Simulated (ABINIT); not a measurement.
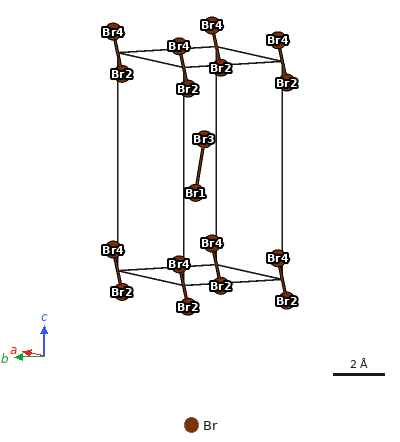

**Figure 1.** The input geometry (ball-and-stick view of the cell of the calculation, seen at an oblique angle; atoms are numbered from 1 in the order of the input). An atom can appear more than once, as a periodic image. Near neighbours in the periodic cell (some may lie outside the picture): Br has 1 Br at 2.29 Å.

# Effective mass calculation, with input and output: Br (part 1 of 3)

- system: Br (4 atoms in the cell)
- method: Kohn-Sham DFT of a periodic cell, PBE, PseudoDojo NC SR PBE v0.5 stringent, no spin polarisation (ABINIT 10.8.3)

The structure derives from an entry of the Crystallography Open Database.

**The input**
```
ndtset 3

pp_dirpath "./"
pseudos "Br.upf"

acell 3*1.0 Angstrom
rprim
     3.3632500000    -2.3225500000     0.0000000000
     3.3632500000     2.3225500000     0.0000000000
     0.0000000000     0.0000000000     8.7023000000
ntypat 1
znucl 35
natom 4
typat 1 1 1 1
chkprim 0
chksymtnons 0
tolsym 1.0e-6
xred
   0.3651000000   0.6349000000   0.3901000000
   0.1349000000   0.8651000000   0.8901000000
   0.6349000000   0.3651000000   0.6099000000
   0.8651000000   0.1349000000   0.1099000000

ecut 34.0

ixc 11

occopt 1

nstep 80
diemac 6.0

iomode 3
prteig 0
prtebands 0

kptopt1 1
ngkpt1 5 5 2
nshiftk1 1
shiftk1 0.0 0.0 0.0
nband1 34
tolvrs1 1.0e-14
prtden1 1
prtwf1 0

kptopt2 0
nkpt2 2
kpt2
  -0.4000000000 0.4000000000 0.0
  0.0 0.0 0.0
istwfk2 2*1
nband2 40
getden2 1
kptopt3 0
nkpt3 2
kpt3
  -0.4000000000 0.4000000000 0.0
  0.0 0.0 0.0
istwfk3 2*1
nband3 40
getden3 1

iscf2 -2
nbdbuf2 2
tolwfr2 1.0e-20
nstep2 200

iscf3 -3
getwfk3 2
rfelfd3 2
rfdir3 1 1 1
nqpt3 1
qpt3 0.0 0.0 0.0
tolwfr3 1.0e-20
nbdbuf3 2
nstep3 200
efmas3 1
efmas_bands3 34 34 35 35
efmas_calc_dirs3 1
efmas_n_dirs3 5
efmas_dirs3
  1 0 0
  0 1 0
  0 0 1
  1 1 0
  1 1 1
efmas_ntheta3 60
prtwf3 0
prtden3 0
prtpot3 0
```

Machine: 1 thread of AMD EPYC (Zen 5), 32 GiB of memory available, shared host.

Launched with:
```bash
abinit run.abi > log 2>&1
```

**The program's output**
```
.Version 10.8.3 of ABINIT
 DATASET    1 : space group Cm c a (# 64); Bravais oC (1-face-center ortho.)
================================================================================
 Values of the parameters that define the memory need for DATASET  1.
     intxc =       0    ionmov =       0      iscf =       7    lmnmax =       6
     lnmax =       6     mgfft =      90  mpssoang =       3    mqgrid =    4317
     natom =       4  nloc_mem =       1    nspden =       1   nspinor =       1
    nsppol =       1      nsym =       8    n1xccc =    2501    ntypat =       1
    occopt =       1   xclevel =       2
       mpw =        8714          nfft =      182250          nkpt =          18
================================================================================
================================================================================

 DATASET    2 : space group Cm c a (# 64); Bravais oC (1-face-center ortho.)
================================================================================
 Values of the parameters that define the memory need for DATASET  2.
     intxc =       0    ionmov =       0      iscf =      -2    lmnmax =       6
     lnmax =       6     mgfft =      90  mpssoang =       3    mqgrid =    4317
     natom =       4  nloc_mem =       1    nspden =       1   nspinor =       1
    nsppol =       1      nsym =       8    n1xccc =    2501    ntypat =       1
    occopt =       1   xclevel =       2
       mpw =        8714          nfft =      182250          nkpt =           2
================================================================================
================================================================================

 DATASET    3 : space group Cm c a (# 64); Bravais oC (1-face-center ortho.)
================================================================================
 Values of the parameters that define the memory need for DATASET  3 (RF).
     intxc =       0      iscf =      -3    lmnmax =      18     lnmax =       6
     mgfft =      90  mpssoang =       3    mqgrid =    4317     natom =       4
  nloc_mem =       1    nspden =       1   nspinor =       1    nsppol =       1
      nsym =       8    n1xccc =    2501    ntypat =       1    occopt =       1
   xclevel =       2
      nfft =      182250          nkpt =           2
================================================================================
================================================================================

--------------------------------------------------------------------------------
------------- Echo of variables that govern the present computation ------------
--------------------------------------------------------------------------------
 -outvars: echo values of preprocessed input variables --------
            acell      1.8897261259E+00  1.8897261259E+00  1.8897261259E+00 Bohr
              amu      7.99040000E+01
          chkprim           0
      chksymtnons           0
           diemac      6.00000000E+00
             ecut      3.40000000E+01 Hartree
           getden1          0
           getden2          1
           getden3          1
           getwfk1          0
           getwfk2          0
           getwfk3          2
             iscf1          7
             iscf2         -2
             iscf3         -3
              ixc          11
           jdtset        1    2    3
           kptopt1          1
           kptopt2          0
           kptopt3          0
         kptrlatt        5    0    0      0    5    0      0    0    2
          kptrlen1     3.28899273E+01
          kptrlen2     3.00000000E+01
          kptrlen3     3.00000000E+01
            natom           4
            nband1         34
            nband2         40
            nband3         40
           nbdbuf1          0
           nbdbuf2          2
           nbdbuf3          2
           ndtset           3
            ngfft          45      45      90
             nkpt1         18
             nkpt2          2
             nkpt3          2
             nqpt1          0
             nqpt2          0
             nqpt3          1
            nstep1         80
            nstep2        200
            nstep3        200
             nsym           8
           ntypat           1
        optdriver1          0
        optdriver2          0
        optdriver3          1
           prtden1          1
           prtden2          1
           prtden3          0
        prtebands           0
           prteig           0
            prtwf1          0
            prtwf2          1
            prtwf3          0
           rfelfd1          0
           rfelfd2          0
           rfelfd3          2
            rprim      3.3632500000E+00 -2.3225500000E+00  0.0000000000E+00
                       3.3632500000E+00  2.3225500000E+00  0.0000000000E+00
                       0.0000000000E+00  0.0000000000E+00  8.7023000000E+00
           shiftk1     0.00000000E+00  0.00000000E+00  0.00000000E+00
           shiftk2     5.00000000E-01  5.00000000E-01  5.00000000E-01
           shiftk3     5.00000000E-01  5.00000000E-01  5.00000000E-01
          spgroup          64
           tolsym      1.00000000E-06
           tolvrs1     1.00000000E-14
           tolvrs2     0.00000000E+00
           tolvrs3     0.00000000E+00
           tolwfr1     0.00000000E+00
           tolwfr2     1.00000000E-20
           tolwfr3     1.00000000E-20
            typat      1  1  1  1
           useylm1          0
           useylm2          0
           useylm3          1
           xangst      3.3632500000E+00  6.2662399000E-01  3.3947672300E+00
                       3.3632500000E+00  1.6959260100E+00  7.7459172300E+00
                       3.3632500000E+00 -6.2662399000E-01  5.3075327700E+00
                       3.3632500000E+00 -1.6959260100E+00  9.5638277000E-01
            xcart      6.3556213930E+00  1.1841477250E+00  6.4151803259E+00
                       6.3556213930E+00  3.2048356887E+00  1.4637662159E+01
                       6.3556213930E+00 -1.1841477250E+00  1.0029783340E+01
                       6.3556213930E+00 -3.2048356887E+00  1.8073015068E+00
             xred      3.6510000000E-01  6.3490000000E-01  3.9010000000E-01
                       1.3490000000E-01  8.6510000000E-01  8.9010000000E-01
                       6.3490000000E-01  3.6510000000E-01  6.0990000000E-01
                       8.6510000000E-01  1.3490000000E-01  1.0990000000E-01
            znucl       35.00000

================================================================================

 chkinp: Checking input parameters for consistency, jdtset=   1.

 chkinp: Checking input parameters for consistency, jdtset=   2.

 chkinp: Checking input parameters for consistency, jdtset=   3.

================================================================================
== DATASET  1 ==================================================================

--- !DatasetInfo
iteration_state: {dtset: 1, }
dimensions: {natom: 4, nkpt: 18, mband: 34, nsppol: 1, nspinor: 1, nspden: 1, mpw: 8714, }
cutoff_energies: {ecut:  34.0, pawecutdg:  -1.0, }
electrons: {nelect:   6.80000000E+01, charge:   0.00000000E+00, occopt:   1.00000000E+00, tsmear:   1.00000000E-02, }
meta: {optdriver: 0, ionmov: 0, optcell: 0, iscf: 7, paral_kgb: 0, }
...

 Exchange-correlation functional for the present dataset will be:
  GGA: Perdew-Burke-Ernzerhof functional - ixc=11
  J.P.Perdew, K.Burke, M.Ernzerhof, PRL 77, 3865 (1996)

 Real(R)+Recip(G) space primitive vectors, cartesian coordinates (Bohr,Bohr^-1):
 R(1)=  6.3556214 -4.3889834  0.0000000  G(1)=  0.0786705 -0.1139216  0.0000000
 R(2)=  6.3556214  4.3889834  0.0000000  G(2)=  0.0786705  0.1139216  0.0000000
 R(3)=  0.0000000  0.0000000 16.4449637  G(3)=  0.0000000  0.0000000  0.0608089
 Unit cell volume ucvol=  9.1745521E+02 bohr^3
 Angles (23,13,12)=  9.00000000E+01  9.00000000E+01  6.92553688E+01 degrees

 getcut: wavevector=  0.0000  0.0000  0.0000  ngfft=  45  45  90
         ecut(hartree)=     34.000   => boxcut(ratio)=   2.08499

--- Pseudopotential description ------------------------------------------------
- pspini: atom type   1  psp file is ./Br.upf
  35.00000  17.00000  171031                  znucl, zion, pspdat
12 -101130 2 -1 1098                          pspcod,pspxc,lmax,lloc,mmax
     nproj     2     2     2

   8.70624202E+03                                ecore*ucvol(ha*bohr**3)
--------------------------------------------------------------------------------

================================================================================

--- !BeginCycle
iteration_state: {dtset: 1, }
solver: {iscf: 7, nstep: 80, nline: 4, wfoptalg: 0, }
tolerances: {tolvrs: 1.00E-14, }
...

     iter   Etot(hartree)      deltaE(h)  residm     vres2
 ETOT  1  -534.84835822947    -5.348E+02 2.721E+00 6.027E+02
 ETOT  2  -541.32626142810    -6.478E+00 6.236E-02 8.330E+02
 ETOT  3  -541.46244564792    -1.362E-01 5.715E-02 1.562E+02
 ETOT  4  -541.48640555358    -2.396E-02 9.414E-04 2.997E+01
 ETOT  5  -541.49134602891    -4.940E-03 1.343E-04 8.298E-01
 ETOT  6  -541.49147878820    -1.328E-04 2.314E-06 1.157E-01
 ETOT  7  -541.49149954569    -2.076E-05 3.895E-07 2.269E-02
 ETOT  8  -541.49150356974    -4.024E-06 2.587E-08 1.150E-05
 ETOT  9  -541.49150357778    -8.033E-09 1.553E-09 6.524E-06
 ETOT 10  -541.49150357919    -1.414E-09 3.558E-11 5.350E-08
 ETOT 11  -541.49150357922    -2.547E-11 5.942E-12 4.158E-09
 ETOT 12  -541.49150357925    -2.922E-11 2.268E-13 1.865E-10
 ETOT 13  -541.49150357921     3.217E-11 4.103E-14 6.591E-12
 ETOT 14  -541.49150357920     1.751E-11 1.945E-15 3.427E-13
 ETOT 15  -541.49150357922    -2.501E-11 3.556E-16 4.616E-14
 ETOT 16  -541.49150357922    -9.095E-13 1.758E-17 5.467E-15

 At SCF step   16       vres2   =  5.47E-15 < tolvrs=  1.00E-14 =>converged.

 Cartesian components of stress tensor (hartree/bohr^3)
  sigma(1 1)=  2.75003558E-05  sigma(3 2)=  0.00000000E+00
  sigma(2 2)=  2.47690067E-05  sigma(3 1)=  0.00000000E+00
  sigma(3 3)= -3.75648427E-05  sigma(2 1)=  0.00000000E+00

--- !ResultsGS
iteration_state: {dtset: 1, }
comment   : Summary of ground state results
lattice_vectors:
- [  6.3556214,  -4.3889834,   0.0000000, ]
- [  6.3556214,   4.3889834,   0.0000000, ]
- [  0.0000000,   0.0000000,  16.4449637, ]
lattice_lengths: [   7.72380,    7.72380,   16.44496, ]
lattice_angles: [ 90.000,  90.000,  69.255, ] # degrees, (23, 13, 12)
lattice_volume:   9.1745521E+02
convergence: {deltae: -9.095E-13, res2:  5.467E-15, residm:  1.758E-17, diffor: null, }
etotal    :  -5.41491504E+02
entropy   :   0.00000000E+00
fermie    :  -7.28432055E-03
cartesian_stress_tensor: # hartree/bohr^3
- [  2.75003558E-05,   0.00000000E+00,   0.00000000E+00, ]
- [  0.00000000E+00,   2.47690067E-05,   0.00000000E+00, ]
- [  0.00000000E+00,   0.00000000E+00,  -3.75648427E-05, ]
pressure_GPa:  -1.4421E-01
xred      :
- [  3.6510E-01,   6.3490E-01,   3.9010E-01, Br]
- [  1.3490E-01,   8.6510E-01,   8.9010E-01, Br]
- [  6.3490E-01,   3.6510E-01,   6.0990E-01, Br]
- [  8.6510E-01,   1.3490E-01,   1.0990E-01, Br]
cartesian_forces: # hartree/bohr
- [  3.48646019E-19,   8.57387684E-03,  -1.57140068E-02, ]
- [ -7.57028453E-20,  -8.57387684E-03,  -1.57140068E-02, ]
- [ -7.57028453E-20,  -8.57387684E-03,   1.57140068E-02, ]
- [ -1.97240329E-19,   8.57387684E-03,   1.57140068E-02, ]
force_length_stats: {min:   1.79008763E-02, max:   1.79008763E-02, mean:   1.79008763E-02, }
...

 Integrated electronic density in atomic spheres:
 ------------------------------------------------
 Atom  Sphere_radius  Integrated_density
    1        2.00000         14.12878360
    2        2.00000         14.14582316
    3        2.00000         14.12878360
    4        2.00000         14.14582316
================================================================================

 ----iterations are completed or convergence reached----

 Mean square residual over all n,k,spin=   75.279E-21; max=  17.584E-18
 reduced coordinates (array xred) for    4 atoms
       0.365100000000      0.634900000000      0.390100000000
       0.134900000000      0.865100000000      0.890100000000
       0.634900000000      0.365100000000      0.609900000000
       0.865100000000      0.134900000000      0.109900000000
 rms dE/dt=  1.5233E-01; max dE/dt=  2.5842E-01; dE/dt below (all hartree)
    1       0.037630603221     -0.037630603221      0.258416270372
    2      -0.037630603221      0.037630603221      0.258416270372
    3      -0.037630603221      0.037630603221     -0.258416270372
    4       0.037630603221     -0.037630603221     -0.258416270372

 cartesian coordinates (angstrom) at end:
    1      3.36325000000000     0.62662399000000     3.39476723000000
    2      3.36325000000000     1.69592601000000     7.74591723000000
    3      3.36325000000000    -0.62662399000000     5.30753277000000
    4      3.36325000000000    -1.69592601000000     0.95638277000000

 cartesian forces (hartree/bohr) at end:
    1      0.00000000000000     0.00857387683529    -0.01571400676999
    2     -0.00000000000000    -0.00857387683529    -0.01571400676999
    3     -0.00000000000000    -0.00857387683529     0.01571400676999
    4     -0.00000000000000     0.00857387683529     0.01571400676999
 frms,max,avg= 1.0335076E-02 1.5714007E-02   0.000E+00  0.000E+00  0.000E+00 h/b

 cartesian forces (eV/Angstrom) at end:
    1      0.00000000000000     0.44088647345702    -0.80804671699790
    2     -0.00000000000000    -0.44088647345702    -0.80804671699790
    3     -0.00000000000000    -0.44088647345702     0.80804671699790
    4     -0.00000000000000     0.44088647345702     0.80804671699790
 frms,max,avg= 5.3145096E-01 8.0804672E-01   0.000E+00  0.000E+00  0.000E+00 e/A
 length scales=  1.889726125908  1.889726125908  1.889726125908 bohr
              =  1.000000000000  1.000000000000  1.000000000000 angstroms
 Fermi (or HOMO) energy (hartree) =  -0.00728   Average Vxc (hartree)=  -0.30843
 Eigenvalues (hartree) for nkpt=  18  k points:
 kpt#   1, nband= 34, wtk=  0.02000, kpt=  0.0000  0.0000  0.0000 (reduced coord)
  -2.24057   -2.24057   -2.23833   -2.23832   -2.23430   -2.23429   -2.23370   -2.23370
  -2.23263   -2.23262   -2.23202   -2.23202   -2.21523   -2.21522   -2.21521   -2.21521
  -2.21518   -2.21517   -2.21515   -2.21514   -0.59221   -0.58072   -0.48856   -0.46412
  -0.18831   -0.15176   -0.08578   -0.08569   -0.06812   -0.06666   -0.04112   -0.01978
  -0.00941   -0.00793
 prteigrs : prtvol=0 or 1, do not print more k-points.

--- !EnergyTerms
iteration_state     : {dtset: 1, }
comment             : Components of total free energy in Hartree
kinetic             :  3.17106080347326E+02
hartree             :  1.79371739924062E+02
xc                  : -8.89367012849283E+01
Ewald energy        : -2.58914669678859E+02
psp_core            :  9.48955536024655E+00
local_psp           : -4.75243554313839E+02
non_local_psp       : -2.24363953933230E+02
total_energy        : -5.41491503579223E+02
total_energy_eV     : -1.47347344528112E+04
band_energy         : -9.49967905645562E+01
...

 Cartesian components of stress tensor (hartree/bohr^3)
  sigma(1 1)=  2.75003558E-05  sigma(3 2)=  0.00000000E+00
  sigma(2 2)=  2.47690067E-05  sigma(3 1)=  0.00000000E+00
  sigma(3 3)= -3.75648427E-05  sigma(2 1)=  0.00000000E+00

-Cartesian components of stress tensor (GPa)         [Pressure= -1.4421E-01 GPa]
- sigma(1 1)=  8.09088401E-01  sigma(3 2)=  0.00000000E+00
- sigma(2 2)=  7.28729336E-01  sigma(3 1)=  0.00000000E+00
- sigma(3 3)= -1.10519583E+00  sigma(2 1)=  0.00000000E+00

================================================================================
== DATASET  2 ==================================================================

--- !DatasetInfo
iteration_state: {dtset: 2, }
dimensions: {natom: 4, nkpt: 2, mband: 40, nsppol: 1, nspinor: 1, nspden: 1, mpw: 8714, }
cutoff_energies: {ecut:  34.0, pawecutdg:  -1.0, }
electrons: {nelect:   6.80000000E+01, charge:   0.00000000E+00, occopt:   1.00000000E+00, tsmear:   1.00000000E-02, }
meta: {optdriver: 0, ionmov: 0, optcell: 0, iscf: -2, paral_kgb: 0, }
...

 mkfilename : getden/=0, take file _DEN from output of DATASET   1.

 Exchange-correlation functional for the present dataset will be:
  GGA: Perdew-Burke-Ernzerhof functional - ixc=11
  J.P.Perdew, K.Burke, M.Ernzerhof, PRL 77, 3865 (1996)

 Real(R)+Recip(G) space primitive vectors, cartesian coordinates (Bohr,Bohr^-1):
 R(1)=  6.3556214 -4.3889834  0.0000000  G(1)=  0.0786705 -0.1139216  0.0000000
 R(2)=  6.3556214  4.3889834  0.0000000  G(2)=  0.0786705  0.1139216  0.0000000
 R(3)=  0.0000000  0.0000000 16.4449637  G(3)=  0.0000000  0.0000000  0.0608089
 Unit cell volume ucvol=  9.1745521E+02 bohr^3
 Angles (23,13,12)=  9.00000000E+01  9.00000000E+01  6.92553688E+01 degrees
```
